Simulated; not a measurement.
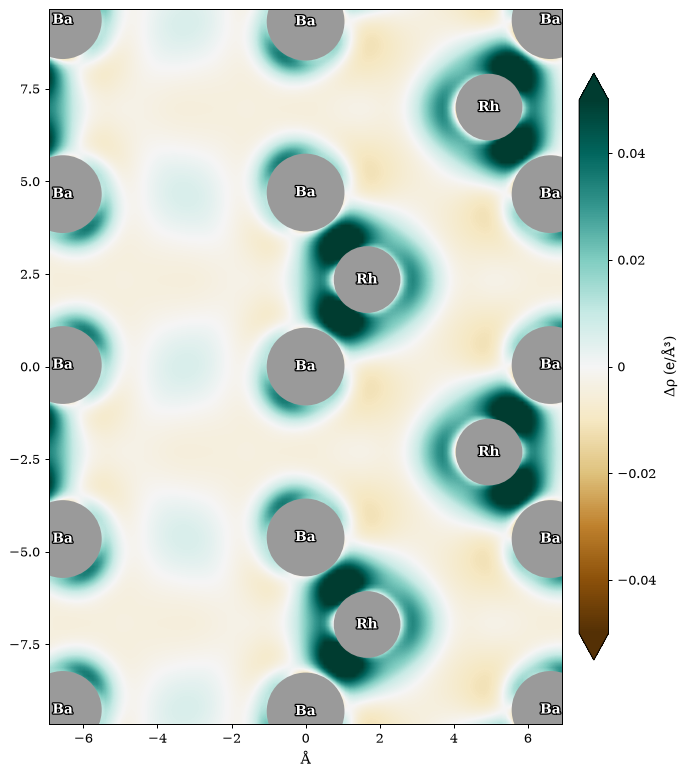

Figure. Ba4Rh. Bonding charge density, ρ(crystal) − Σ ρ(neutral atoms): a map on the (101) plane of the conventional cell, with grey discs over the atomic cores. Cores are masked to 1.0 Å (Ba) and 0.9 Å (Rh).

Space group Fd-3m; not relaxed (largest force 0.5 eV/Å). The cell comes from a database of computed structures, not from a measurement.

Method: DFT PBEsol, scalar-relativistic, plane waves, PAW.

Core electrons are frozen (PAW), so the fields are smoothed inside the atomic spheres.

```xyz
40
Lattice="13.1683 0.0000 0.0000 0.0000 13.1683 0.0000 0.0000 0.0000 13.1683" Properties=species:S:1:pos:R:3 pbc="T T T"
Ba   11.5372    4.9530    4.9530
Ba    4.9530   11.5372    4.9530
Ba    4.9530    4.9530   11.5372
Ba   11.5372   11.5372   11.5372
Ba    8.2153    1.6312    4.9530
Ba    1.6312    8.2153    4.9530
Ba    1.6312    1.6312   11.5372
Ba    8.2153    8.2153   11.5372
Ba    8.2153    4.9530    1.6312
Ba    1.6312   11.5372    1.6312
Ba    1.6312    4.9530    8.2153
Ba    8.2153   11.5372    8.2153
Ba    1.6609    1.6609    4.9232
Ba    8.2451    8.2451    4.9232
Ba    8.2451    1.6609   11.5074
Ba    1.6609    8.2451   11.5074
Ba    4.9232    4.9232    4.9232
Ba   11.5074   11.5074    4.9232
Ba   11.5074    4.9232   11.5074
Ba    4.9232   11.5074   11.5074
Ba   11.5372    1.6312    1.6312
Ba    4.9530    8.2153    1.6312
Ba    4.9530    1.6312    8.2153
Ba   11.5372    8.2153    8.2153
Ba    1.6609    4.9232    1.6609
Ba    8.2451   11.5074    1.6609
Ba    8.2451    4.9232    8.2451
Ba    1.6609   11.5074    8.2451
Ba    4.9232    1.6609    1.6609
Ba   11.5074    8.2451    1.6609
Ba   11.5074    1.6609    8.2451
Ba    4.9232    8.2451    8.2451
Rh    6.5842    0.0000    0.0000
Rh    0.0000    6.5842    0.0000
Rh    0.0000    0.0000    6.5842
Rh    6.5842    6.5842    6.5842
Rh    9.8763    3.2921    3.2921
Rh    3.2921    9.8763    3.2921
Rh    3.2921    3.2921    9.8763
Rh    9.8763    9.8763    9.8763
```

**What does the deformation density say about the bonding?**

Ba–Rh (2.88 Å): Δρ is +0.07 e/Å³ at the midpoint.
Over the whole cell, outside the masked cores, the largest gain, 0.08 e/Å³, lies 1.1 Å from a rhodium nucleus and 1.7 Å from a barium one, and the largest loss, 0.012 e/Å³, lies 1.9 Å from a barium nucleus.
The rearranged charge, half the integral of |Δρ|, is about 0.23 e an atom.
Bader charges: Ba +0.42 and Rh −1.69 e. Among metals such charges hang on how the charge between the atoms is shared out.

The run behind this (10 atoms in its input) needed 1.8 min on 2 threads of Arm Neoverse N1, with a peak memory of 1.1 GiB. Command: `dft run input.yaml --threads 2 --pin off --max-ram 4096MiB --backend cpu --events-out ev --progress --plain --runs-dir out`. The host was shared with other jobs. The program was a development build.
